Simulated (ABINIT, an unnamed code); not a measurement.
**A GW run on CsHgF3 (Pm-3m) in ABINIT, with inputs changed**

A base run on CsHgF3 (Pm-3m), then changed inputs.

Program: ABINIT 10.8.3. Level of theory: LDA and many-body steps on it, plane waves. Results are calculated unless marked as measured.

## 1. The structure

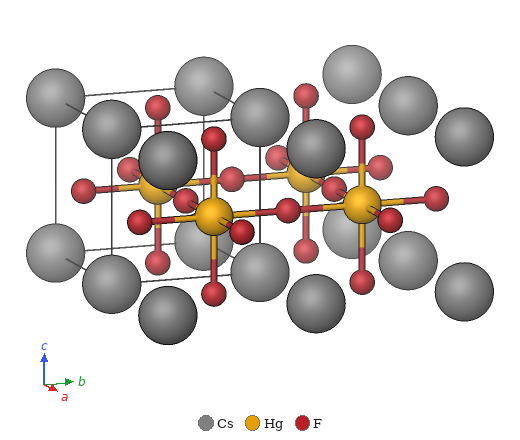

Start, viewed slightly off an axis; caesium grey, mercury orange, fluorine red. 2×2×1 cells are drawn. Some periodic images of atoms are drawn too.

The cell and positions come from the Crystallography Open Database and are kept as given unless a step says otherwise. Spin-orbit coupling is left out unless a step names it.

## 2. Screening, 2×2×2 mesh, 88 bands, screening to 114.3 eV

This step: ABINIT 10.8.3; RPA screening on LDA, plane waves, norm-conserving pseudopotentials.

The RPA dielectric matrix is built and inverted for each q.

Input file run.abi:

```
acell 3*1.0 Angstrom
rprim 
  4.570000000000 0.000000000000 0.000000000000
  0.000000000000 4.570000000000 0.000000000000
  0.000000000000 0.000000000000 4.570000000000
ntypat 3
znucl 55 80 9
natom 5
typat 1 2 3 3 3
xred 
  0.000000000000 0.000000000000 0.000000000000
  0.500000000000 0.500000000000 0.500000000000
  0.000000000000 0.500000000000 0.500000000000
  0.500000000000 0.000000000000 0.500000000000
  0.500000000000 0.500000000000 0.000000000000
pp_dirpath "pseudos"
pseudos "Cs.upf, Hg.upf, F.upf"
ecut 36
ngkpt 2 2 2
nshiftk 1
shiftk 0 0 0
kptopt 1
chksymbreak 0
istwfk *1
occopt 1
irdwfk 1
optdriver 3
nband 88
ecuteps 4.2
inclvkb 2
awtr 1
symchi 1
indata_prefix "in"
outdata_prefix "out"
tmpdata_prefix "tmp"
```

Launch:

```sh
OMP_NUM_THREADS=1 mpirun -n 4 abinit run.abi > log
```

The program printed:

```text
.Version 10.8.3 of ABINIT. v10.8.2 released Aug 2026.

 Symmetries : space group Pm -3 m (#221); Bravais cP (primitive cubic)
[... echo of the input left out ...]
== DATASET  1 ==================================================================
-   mpi_nproc: 4, omp_nthreads: 1 (-1 if OMP is not activated)

--- !DatasetInfo
iteration_state: {dtset: 1, }
dimensions: {natom: 5, nkpt: 4, mband: 88, nsppol: 1, nspinor: 1, nspden: 1, mpw: 6704, }
cutoff_energies: {ecut:  36.0, pawecutdg:  -1.0, }
electrons: {nelect:   5.00000000E+01, charge:   0.00000000E+00, occopt:   1.00000000E+00, tsmear:   1.00000000E-02, }

 SCREENING: Calculation of the susceptibility and dielectric matrices

 Based on a program developped by R.W. Godby, V. Olevano, G. Onida, and L. Reining.
 Incorporated in ABINIT by V. Olevano, G.-M. Rignanese, and M. Torrent.
.Using double precision arithmetic ; gwpc =  8

[... cell and pseudopotentials left out ...]
--------------------------------------------------------------------------------

 ==== K-mesh for the wavefunctions ====
 Number of points in the irreducible wedge :     4
[... list of points left out ...]
 Together with 48 symmetry operations and time-reversal symmetry
 yields     8 points in the full Brillouin Zone.

 ==== Q-mesh for the screening function ====
 Number of points in the irreducible wedge :     4
[... list of points left out ...]
 Together with 48 symmetry operations and time-reversal symmetry
 yields     8 points in the full Brillouin Zone.

 setmesh: FFT mesh size selected  =    32x   32x   32
          total number of points  =        32768

 vcoul_init : cutoff-mode = AUXILIARY_FUNCTION
 q-points for optical limit:   1
     1)      0.000010    0.000020    0.000030

- screening: taking advantage of time-reversal symmetry
- Maximum band index for partially occupied states nbvw = 25
- Remaining bands to be divided among processors   nbcw = 63
- Number of bands treated by each node ~15

 Number of electrons calculated from density =   50.0000; Expected =   50.0000
 average of density, n =  0.077629
 r_s =    1.4542
 omega_plasma =   26.8762 [eV]

 calculating chi0 at frequencies [eV] :
  1    0.000000E+00    0.000000E+00
  2    0.000000E+00    2.687621E+01

--------------------------------------------------------------------------------
  q-point number  1        q = ( 0.000000, 0.000000, 0.000000) [r.l.u.]
--------------------------------------------------------------------------------
[... chi0 elements left out ...]
 For q-point:  0.000010 0.000020 0.000030
  dielectric constant =   3.3567
  dielectric constant without local fields =   3.6031

  Average fulfillment of the sum rule on Im[epsilon] for q-point    1 :     38.82  [%]
[... wings left out ...]
  q-point number  2        q = ( 0.500000, 0.000000, 0.000000) [r.l.u.]
--------------------------------------------------------------------------------
[... chi0 elements left out ...]
  Average fulfillment of the sum rule on Im[epsilon] for q-point    2 :     48.31  [%]

 [... 2 further q-points ...]
```

The job ended after 16 s (4 MPI ranks of Arm Neoverse V1, shared host; peak memory 0.99 GiB).

This step gave:

```yaml
eps_infinity_with_local_fields_on_this_mesh_along_the_program_s_q_direction: 3.357
the_same_without_local_fields: 3.603
plasma_frequency: 26.88 eV
plane_waves_in_the_screening_matrix: 251
```

Local fields lower ε∞ by 7 %. On a Γ-centred mesh this coarse the value itself is usually too large, while a short band sum pulls it down.

## 3. Base

The self-energy is evaluated for the states that the input lists, and the levels follow from it, in one-shot runs by the linearised quasiparticle equation.

This step: G0W0 on LDA, plane waves, norm-conserving pseudopotentials.

Edit run.abi of step 2 so:

```diff
@@ -26,8 +26,17 @@
 irdwfk 1
-optdriver 3
+optdriver 4
 nband 88
+gwcalctyp 0
+ecutsigx 36
+symsigma 1
+nkptgw 2
+kptgw 
+  0.5000000000 0.5000000000 0.0000000000
+  0.0000000000 0.0000000000 0.0000000000
+bdgw 
+  23 27
+  23 28
 ecuteps 4.2
-inclvkb 2
-awtr 1
-symchi 1
+irdscr 1
+ppmodel 1
 indata_prefix "in"
```

The program printed:

```text
.Version 10.8.3 of ABINIT. v10.8.2 released Aug 2026.

 Symmetries : space group Pm -3 m (#221); Bravais cP (primitive cubic)
[... echo of the input left out ...]
== DATASET  1 ==================================================================
-   mpi_nproc: 4, omp_nthreads: 1 (-1 if OMP is not activated)

--- !DatasetInfo
iteration_state: {dtset: 1, }
dimensions: {natom: 5, nkpt: 4, mband: 88, nsppol: 1, nspinor: 1, nspden: 1, mpw: 6704, }
cutoff_energies: {ecut:  36.0, pawecutdg:  -1.0, }
electrons: {nelect:   5.00000000E+01, charge:   0.00000000E+00, occopt:   1.00000000E+00, tsmear:   1.00000000E-02, }

 SIGMA: Calculation of the GW corrections

 Based on a program developped by R.W. Godby, V. Olevano, G. Onida, and L. Reining.
 Incorporated in ABINIT by V. Olevano, G.-M. Rignanese, and M. Torrent.
.Using double precision arithmetic ; gwpc =  8

[... cell and pseudopotentials left out ...]
--------------------------------------------------------------------------------

 ==== K-mesh for the wavefunctions ====
 Number of points in the irreducible wedge :     4
[... list of points left out ...]
 Together with 48 symmetry operations and time-reversal symmetry
 yields     8 points in the full Brillouin Zone.

 ==== Q-mesh for screening function ====
 Number of points in the irreducible wedge :     4
[... list of points left out ...]
 Together with 48 symmetry operations and time-reversal symmetry
 yields     8 points in the full Brillouin Zone.

 vcoul_init : cutoff-mode = AUXILIARY_FUNCTION
 q-points for optical limit:   1
     1)      0.000010    0.000020    0.000030
 setmesh: FFT mesh size selected  =    48x   48x   48
          total number of points  =       110592

 Number of electrons calculated from density =   50.0000; Expected =   50.0000
 average of density, n =  0.077629
 r_s =    1.4542
 omega_plasma =   26.8762 [eV]

 === KS Band Gaps ===
  >>>> For spin  1
   Minimum direct gap =   2.5823 [eV], located at k-point      :   0.0000  0.0000  0.0000
   Fundamental gap    =   0.4452 [eV], Top of valence bands at :   0.5000  0.5000  0.5000
                                       Bottom of conduction at :   0.0000  0.0000  0.0000
 SIGMA fundamental parameters:
 PLASMON POLE MODEL  1
 number of plane-waves for SigmaX                 6667
 number of plane-waves for SigmaC and W            251
 number of plane-waves for wavefunctions          6667
 number of bands                                    88
 number of independent spin polarizations            1
 number of spinorial components                      1
 number of k-points in IBZ                           4
 number of q-points in IBZ                           4
 number of symmetry operations                      48
 number of k-points in BZ                            8
 number of q-points in BZ                            8
 number of frequencies for dSigma/dE                 9
 frequency step for dSigma/dE [eV]                0.25
 number of omega for Sigma on real axis              0
 max omega for Sigma on real axis  [eV]           0.00
 zcut for avoiding poles [eV]                     0.10

 EPSILON^-1 parameters (SCR file):
 dimension of the eps^-1 matrix on file            251
 dimension of the eps^-1 matrix used               251
 number of plane-waves for wavefunctions          6667
 number of bands                                    88
 number of q-points in IBZ                           4
 number of frequencies                               2
 number of real frequencies                          1
 number of imag frequencies                          1

 matrix elements of self-energy operator (all in [eV])

 Perturbative Calculation

--- !SelfEnergy_ee
iteration_state: {dtset: 1, }
kpoint     : [   0.500,    0.500,    0.000, ]
spin       : 1
KS_gap     :    4.095
QP_gap     :    6.295
Delta_QP_KS:    2.199
data: !SigmaeeData |
     Band     E0 <VxcDFT>   SigX SigC(E0)      Z dSigC/dE  Sig(E)    E-E0       E
       23   0.449 -22.195 -29.534   6.158   0.768  -0.302 -23.101  -0.906  -0.457
       24   0.449 -22.195 -29.534   6.158   0.768  -0.302 -23.101  -0.906  -0.457
       25   2.484 -24.708 -29.992   4.885   0.791  -0.264 -25.024  -0.316   2.168
       26   6.579 -18.573 -13.877  -2.363   0.808  -0.238 -16.689   1.883   8.463
       27  10.255 -10.770  -5.905  -2.911   0.854  -0.171  -9.101   1.669  11.925

--- !SelfEnergy_ee
iteration_state: {dtset: 1, }
kpoint     : [   0.000,    0.000,    0.000, ]
spin       : 1
KS_gap     :    2.582
QP_gap     :    5.122
Delta_QP_KS:    2.540
data: !SigmaeeData |
     Band     E0 <VxcDFT>   SigX SigC(E0)      Z dSigC/dE  Sig(E)    E-E0       E
       23   0.347 -21.417 -28.704   6.066   0.761  -0.314 -22.346  -0.929  -0.582
       24   0.347 -21.417 -28.704   6.066   0.761  -0.314 -22.346  -0.929  -0.582
       25   0.347 -21.417 -28.704   6.066   0.761  -0.314 -22.346  -0.929  -0.582
       26   2.929 -13.755  -9.034  -2.807   0.841  -0.188 -12.144   1.610   4.540
       27   8.932  -8.337  -3.578  -3.094   0.868  -0.152  -6.892   1.445  10.378
       28   8.932  -8.337  -3.578  -3.094   0.868  -0.152  -6.892   1.445  10.378

== END DATASET(S) ==============================================================
================================================================================

 -outvars: echo values of variables after computation  --------
           etotal      0.0000000000E+00
            nband          88
             nkpt           4
          spgroup         221
 [... the other variables as echoed above ...]

 Calculation completed.
```

It took 8.4 s on 4 MPI ranks; peak memory 0.81 GiB; 33 s of CPU time.

This step gave:

```yaml
g0w0_gap_on_the_points_computed: 2.372 eV
starting_gap_on_the_mesh: 0.4452 eV
k_of_the_valence_top: 0.5, 0.5, 0
k_of_the_conduction_bottom: 0, 0, 0
z_at_the_valence_top: 0.791
z_at_the_conduction_bottom: 0.841
least_direct_g0w0_gap_on_the_computed_points: 5.122 eV
```

The gap on the mesh goes from 0.45 eV to 2.37 eV, a correction of +1.93 eV.

## 4. Scissors in G

Edit run.abi of step 3 so:

```diff
@@ -41,2 +41,3 @@
 ppmodel 1
+mbpt_sciss 1.0 eV
 indata_prefix "in"
```

The program printed:

```text
.Version 10.8.3 of ABINIT. v10.8.2 released Aug 2026.

 Symmetries : space group Pm -3 m (#221); Bravais cP (primitive cubic)
[... echo of the input left out ...]
== DATASET  1 ==================================================================
-   mpi_nproc: 4, omp_nthreads: 1 (-1 if OMP is not activated)

--- !DatasetInfo
iteration_state: {dtset: 1, }
dimensions: {natom: 5, nkpt: 4, mband: 88, nsppol: 1, nspinor: 1, nspden: 1, mpw: 6704, }
cutoff_energies: {ecut:  36.0, pawecutdg:  -1.0, }
electrons: {nelect:   5.00000000E+01, charge:   0.00000000E+00, occopt:   1.00000000E+00, tsmear:   1.00000000E-02, }

 SIGMA: Calculation of the GW corrections

 Based on a program developped by R.W. Godby, V. Olevano, G. Onida, and L. Reining.
 Incorporated in ABINIT by V. Olevano, G.-M. Rignanese, and M. Torrent.
.Using double precision arithmetic ; gwpc =  8

[... cell and pseudopotentials left out ...]
--------------------------------------------------------------------------------

 ==== K-mesh for the wavefunctions ====
 Number of points in the irreducible wedge :     4
[... list of points left out ...]
 Together with 48 symmetry operations and time-reversal symmetry
 yields     8 points in the full Brillouin Zone.

 ==== Q-mesh for screening function ====
 Number of points in the irreducible wedge :     4
[... list of points left out ...]
 Together with 48 symmetry operations and time-reversal symmetry
 yields     8 points in the full Brillouin Zone.

 vcoul_init : cutoff-mode = AUXILIARY_FUNCTION
 q-points for optical limit:   1
     1)      0.000010    0.000020    0.000030
 setmesh: FFT mesh size selected  =    48x   48x   48
          total number of points  =       110592

 Number of electrons calculated from density =   50.0000; Expected =   50.0000
[...]
max omega for Sigma on real axis  [eV]           0.00
 zcut for avoiding poles [eV]                     0.10
 scissor energy [eV]                              1.00

 EPSILON^-1 parameters (SCR file):
 dimension of the eps^-1 matrix on file            251
 dimension of the eps^-1 matrix used               251
 number of plane-waves for wavefunctions          6667
 number of bands                                    88
 number of q-points in IBZ                           4
 number of frequencies                               2
 number of real frequencies                          1
 number of imag frequencies                          1

 matrix elements of self-energy operator (all in [eV])

 Perturbative Calculation

--- !SelfEnergy_ee
iteration_state: {dtset: 1, }
kpoint     : [   0.500,    0.500,    0.000, ]
spin       : 1
KS_gap     :    4.095
QP_gap     :    6.417
Delta_QP_KS:    2.321
data: !SigmaeeData |
     Band     E0 <VxcDFT>   SigX SigC(E0)      Z dSigC/dE  Sig(E)    E-E0       E
       23   0.449 -22.195 -29.534   6.174   0.768  -0.302 -23.090  -0.895  -0.446
       24   0.449 -22.195 -29.534   6.174   0.768  -0.302 -23.090  -0.895  -0.446
       25   2.484 -24.708 -29.992   4.918   0.792  -0.262 -24.998  -0.290   2.194
[...]
--- !SelfEnergy_ee
iteration_state: {dtset: 1, }
kpoint     : [   0.000,    0.000,    0.000, ]
spin       : 1
KS_gap     :    2.582
QP_gap     :    5.235
Delta_QP_KS:    2.652
data: !SigmaeeData |
     Band     E0 <VxcDFT>   SigX SigC(E0)      Z dSigC/dE  Sig(E)    E-E0       E
[...]
27   8.932  -8.337  -3.578  -3.106   0.869  -0.151  -6.770   1.567  10.499
       28   8.932  -8.337  -3.578  -3.106   0.869  -0.151  -6.770   1.567  10.499

== END DATASET(S) ==============================================================
================================================================================

 -outvars: echo values of variables after computation  --------
           etotal      0.0000000000E+00
            nband          88
             nkpt           4
          spgroup         221
 [... the other variables as echoed above ...]

 Calculation completed.
```

Wall time 8.3 s (4 MPI ranks); peak memory 0.81 GiB; 33 s of CPU time.

This step gave:

* G0W0 gap on the points computed: 2.472 eV
* starting gap on the mesh: 0.4452 eV
* k of the valence top: 0.5, 0.5, 0
* k of the conduction bottom: 0, 0, 0
* Z at the valence top: 0.792
* Z at the conduction bottom: 0.844
* least direct G0W0 gap on the computed points: 5.234 eV

(Part 1 of 2 ends here.)

[Paths, hosts, dates, memory and timing lines, banners, echoed tables and standing remarks are left out of the program output.]

[Logs are printed without paths, hosts, clocks, repeated set-up lines and the standing remarks that a program may print on its own settings, such as how far it seeks lower states.]

[Runs of the session that timed out or met a known fault of the program may be left out.]

[Hosts, paths, dates, database ids (printed as entryN), source tags and the programs' standing remarks are cut or masked in the printed files.]

[G0W0 gaps are taken among the corrected bands and points alone; a level outside them can change the order at an edge.]

[Where the unnamed code stands beside ABINIT at settings called matched, ABINIT's density can come from a denser mesh and the files from another edition; pairs whose starting gaps differed by over 0.03 eV were left out, so agreement reads better than it is.]
